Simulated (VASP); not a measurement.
## Sc2MnSe4: structure and properties in VASP

What structure and properties does PBEsol + U give Sc2MnSe4, and how near are they to the measured ones? The steps: relaxing cell and atoms (PBEsol + U), second relaxation, density, ELF and potential (PBEsol + U), bands along the symmetry lines (PBEsol + U), density of states (PBEsol + U), optical spectrum (PBEsol + U), volume scan with PBEsol + U and fit for PBEsol + U. The start is a computed cell from the Materials Project.

Method: PBEsol, DFT+U (Mn d 4 eV), spin-polarised from a ferromagnetic start; plane waves and PAW (Sc_sv, Mn_pv, Se), in VASP 6.6.1.

**What experiment says.**

“Magnetic order and exchange couplings in the frustrated diamond lattice antiferromagnet MnSc2Se4” (2022, arxiv:2204.00677) reports for MnSc2Se4, cubic spinel, by neutron powder diffraction (polycrystalline, solid-state synthesis from elements): lattice constant a (cubic lattice constant a) 11.0873 ± 0.0006 Å at 20 K; moment of Mn (maximal ordered Mn moment in amplitude modulated structure) 2.94 ± 0.02 μB at 1.7 K [Maximum amplitude of a modulated structure just below TN1, not the saturated ground-state …].

**1. Starting point**

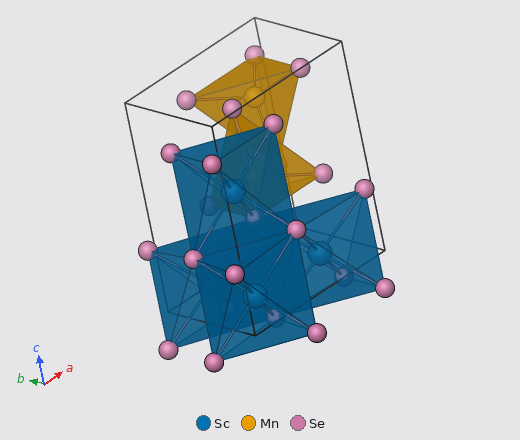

Start, viewed slightly off an axis; scandium blue, manganese orange, selenium pink. Some periodic images of atoms are drawn too.

**2. Relaxing cell and atoms (PBEsol + U)**

Properties are meant for the cell that this level of theory prefers, so cell and atoms are relaxed first (ISIF = 3) until forces and stress are small; EDIFFG sets the threshold. PBEsol restores the gradient expansion of exchange and is tuned for the cells of solids. A Hubbard U penalises fractional filling of the localised shell, which semilocal functionals favour.

INCAR

```
SYSTEM = Sc2MnSe4
PREC = Accurate
ENCUT = 400
EDIFF = 1E-06
NELM = 100
ISMEAR = 0
SIGMA = 0.05
LREAL = .FALSE.
ALGO = Normal
GGA = PS
NBANDS = 85
ISPIN = 2
MAGMOM = 0 0 0 0 4 4 0 0 0 0 0 0 0 0
LDAU = .TRUE.
LDAUTYPE = 2
LDAUL = -1 2 -1
LDAUU = 0 4 0
LDAUJ = 0 0 0
LDAUPRINT = 1
LASPH = .TRUE.
LMAXMIX = 4
LORBIT = 11
LWAVE = .FALSE.
LCHARG = .FALSE.
KPAR = 8
IBRION = 2
NSW = 60
ISIF = 3
EDIFFG = -0.01
```

POSCAR

```
Sc2MnSe4
1.0
    0.0000000000      5.5634090067      5.5634090067
    5.5634090067      0.0000000000      5.5634090067
    5.5634090067      5.5634090067      0.0000000000
Sc Mn Se
4 2 8
Direct
    0.1250000000      0.1250000000      0.1250000000
    0.6250000000      0.1250000000      0.1250000000
    0.1250000000      0.6250000000      0.1250000000
    0.1250000000      0.1250000000      0.6250000000
    0.5000000000      0.5000000000      0.5000000000
    0.7500000000      0.7500000000      0.7500000000
    0.3686037200      0.8941888300      0.3686037200
    0.8813962800      0.8813962800      0.3558111700
    0.3558111700      0.8813962800      0.8813962800
    0.8813962800      0.8813962800      0.8813962800
    0.8941888300      0.3686037200      0.3686037200
    0.3686037200      0.3686037200      0.3686037200
    0.3686037200      0.3686037200      0.8941888300
    0.8813962800      0.3558111700      0.8813962800
```

KPOINTS

```
Automatic mesh
0
Gamma
4 4 4
0 0 0
```

Potentials, in the order of the species: Sc_sv, Mn_pv and Se (PBE family, release 64).

Command:

```bash
> mpirun -np 8 vasp_std
```

The log of the run:

```text
[banner, memory and clock lines left out]
running    8 mpi-ranks, on    1 nodes
 distrk:  each k-point on    1 cores,    8 groups
 distr:  one band on    1 cores,    1 groups

 POSCAR found type information on POSCAR ScMnSe
 POSCAR found :  3 types and      14 ions
|                                                                             |
|           W    W    AA    RRRRR   N    N  II  N    N   GGGG   !!!           |
|           W    W   A  A   R    R  NN   N  II  NN   N  G    G  !!!           |
|           W    W  A    A  R    R  N N  N  II  N N  N  G       !!!           |
|           W WW W  AAAAAA  RRRRR   N  N N  II  N  N N  G  GGG   !            |
|           WW  WW  A    A  R   R   N   NN  II  N   NN  G    G                |
|           W    W  A    A  R    R  N    N  II  N    N   GGGG   !!!           |
|                                                                             |
|     For optimal performance we recommend to set                             |
|       NCORE = 2 up to number-of-cores-per-socket                            |
|     NCORE specifies how many cores store one orbital (NPAR=cpu/NCORE).      |
|     This setting can greatly improve the performance of VASP for DFT.       |
|     The default, NCORE=1 might be grossly inefficient on modern             |
|     multi-core architectures or massively parallel machines. Do your        |
|     Unfortunately you need to use the default for GW and RPA                |
|     calculations (for HF NCORE is supported but not extensively tested      |
|     yet).                                                                   |
|                                                                             |

|                                                                             |
|               ----> ADVICE to this user running VASP <----                  |
|                                                                             |
|     You enforced a specific xc type in the INCAR file but a different       |
|     [... a line on the potential file left out ...]
|     I HOPE YOU KNOW WHAT YOU ARE DOING!                                     |
|                                                                             |

 LDA part: xc-table for (Slater+PW92), standard interpolation
 POSCAR, INCAR and KPOINTS ok, starting setup
 FFT: planning ... GRIDC
 FFT: planning ... GRID_SOFT
 FFT: planning ... GRID
 WAVECAR not read
 entering main loop
       N       E                     dE             d eps       ncg     rms          rms(c)
DAV:   1     0.147365230246E+04    0.14737E+04   -0.45722E+04  2976   0.110E+03
DAV:   2     0.102212011118E+03   -0.13714E+04   -0.13224E+04  2736   0.412E+02
DAV:   3    -0.864661112644E+02   -0.18868E+03   -0.17748E+03  4467   0.150E+02
DAV:   4    -0.997665595517E+02   -0.13300E+02   -0.13192E+02  4384   0.468E+01
DAV:   6    -0.915314629741E+02    0.84777E+01   -0.45920E+01  4179   0.366E+01    0.183E+01
DAV:   7    -0.920528432778E+02   -0.52138E+00   -0.67595E+00  4112   0.116E+01    0.108E+01
DAV:   8    -0.922187425859E+02   -0.16590E+00   -0.51635E-01  3899   0.303E+00    0.471E+00
DAV:   9    -0.921764921788E+02    0.42250E-01   -0.13101E-01  3528   0.133E+00    0.134E+00
DAV:  10    -0.921816765816E+02   -0.51844E-02   -0.28164E-02  4000   0.847E-01    0.399E-01
DAV:  11    -0.921820807881E+02   -0.40421E-03   -0.23088E-03  3824   0.248E-01    0.221E-01
DAV:  12    -0.921824900253E+02   -0.40924E-03   -0.11415E-03  3832   0.119E-01    0.112E-01
DAV:  13    -0.921826512668E+02   -0.16124E-03   -0.19137E-04  3832   0.557E-02    0.422E-02
DAV:  14    -0.921826848698E+02   -0.33603E-04   -0.34747E-05  3184   0.238E-02    0.256E-02
DAV:  15    -0.921827015211E+02   -0.16651E-04   -0.14665E-05  2912   0.138E-02    0.112E-02
DAV:  16    -0.921827040133E+02   -0.24922E-05   -0.18029E-06  2632   0.705E-03    0.373E-03
DAV:  17    -0.921827049368E+02   -0.92353E-06   -0.81385E-07  2096   0.451E-03
   1 F= -.92182705E+02 E0= -.92182705E+02  d E =-.921827E+02  mag=    10.0000
 curvature:   0.00 expect dE= 0.000E+00 dE for cont linesearch  0.000E+00
 trial: gam= 0.00000 g(F)=  0.317E-01 g(S)=  0.784E-01 ort = 0.000E+00 (trialstep = 0.100E+01)
 search vector abs. value=  0.110E+00
 bond charge predicted
       N       E                     dE             d eps       ncg     rms          rms(c)
DAV:   1    -0.929598545173E+02   -0.77715E+00   -0.19921E+01  3589   0.265E+01    0.775E+00
DAV:   2    -0.922729899923E+02    0.68686E+00   -0.20043E+00  3523   0.112E+01    0.558E+00
DAV:   3    -0.922516003887E+02    0.21390E-01   -0.20639E-01  3830   0.165E+00    0.158E+00
DAV:   4    -0.922205409273E+02    0.31059E-01   -0.56213E-02  3966   0.106E+00    0.806E-01
DAV:   5    -0.922147856880E+02    0.57552E-02   -0.20274E-02  3718   0.575E-01    0.488E-01
DAV:   6    -0.922147604040E+02    0.25284E-04   -0.14054E-03  3987   0.196E-01    0.246E-01
DAV:   7    -0.922148300859E+02   -0.69682E-04   -0.20239E-04  3531   0.627E-02    0.543E-02
DAV:   8    -0.922148369283E+02   -0.68424E-05   -0.22532E-05  4136   0.258E-02    0.206E-02
DAV:   9    -0.922148326586E+02    0.42697E-05   -0.82147E-06  3459   0.108E-02    0.101E-02
DAV:  10    -0.922148319921E+02    0.66648E-06   -0.71652E-07  1947   0.474E-03
   2 F= -.92214832E+02 E0= -.92214832E+02  d E =-.321271E-01  mag=    10.0000
[...]
3 F= -.92221876E+02 E0= -.92221876E+02  d E =-.391706E-01  mag=    10.0000
[...]
4 F= -.92225282E+02 E0= -.92225282E+02  d E =-.340692E-02  mag=    10.0000
 trial-energy change:   -0.003407  1 .order   -0.003428   -0.004828   -0.002027
 step:   1.6806(harm=  1.6221)  dis= 0.00517  next Energy=   -92.226069 (dE=-0.419E-02)
 bond charge predicted
       N       E                     dE             d eps       ncg     rms          rms(c)
DAV:   1    -0.922290981026E+02   -0.38151E-02   -0.19056E-01  3576   0.197E+00    0.532E-01
DAV:   2    -0.922262950999E+02    0.28030E-02   -0.16586E-02  3815   0.806E-01    0.400E-01
DAV:   3    -0.922261955850E+02    0.99515E-04   -0.87242E-04  3728   0.121E-01    0.136E-01
DAV:   4    -0.922260430958E+02    0.15249E-03   -0.31828E-04  3776   0.572E-02    0.765E-02
DAV:   5    -0.922260076622E+02    0.35434E-04   -0.13210E-04  3870   0.449E-02    0.410E-02
DAV:   6    -0.922260064570E+02    0.12053E-05   -0.90878E-06  3401   0.138E-02    0.166E-02
DAV:   7    -0.922260059474E+02    0.50960E-06   -0.16648E-06  2196   0.594E-03
   5 F= -.92226006E+02 E0= -.92226006E+02  d E =-.413042E-02  mag=    10.0000
 curvature:  -0.84 expect dE=-0.525E-05 dE for cont linesearch -0.375E-05
 trial: gam= 0.00000 g(F)=  0.597E-05 g(S)=  0.271E-06 ort =-0.155E-03 (trialstep = 0.109E+01)
 search vector abs. value=  0.624E-05
 reached required accuracy - stopping structural energy minimisation
```

It took 3.1 min on 8 MPI ranks of Intel Xeon 6975P-C (Granite Rapids), shared host; peak memory 5.4 GiB.

Lines that name or quote the potential files are left out of all logs, and their timing lines are given in words.

(Continued in part 2 of 11.)

[Lines on the potential files, build, host, timing and source positions are cut from VASP's logs without a mark.]

[Logs are printed without paths, hosts, clocks, repeated set-up lines and the standing remarks that a program may print on its own settings, such as how far it seeks lower states.]

[Hosts, paths, dates, database ids (printed as entryN), source tags and the programs' standing remarks are cut or masked in the printed files.]

[A measured line is paired with the nearest computed mode of its activity, which favours agreement.]

[In band tables of VASP the shares of atoms and orbitals are scaled to a sum of 1 inside the atoms' spheres.]
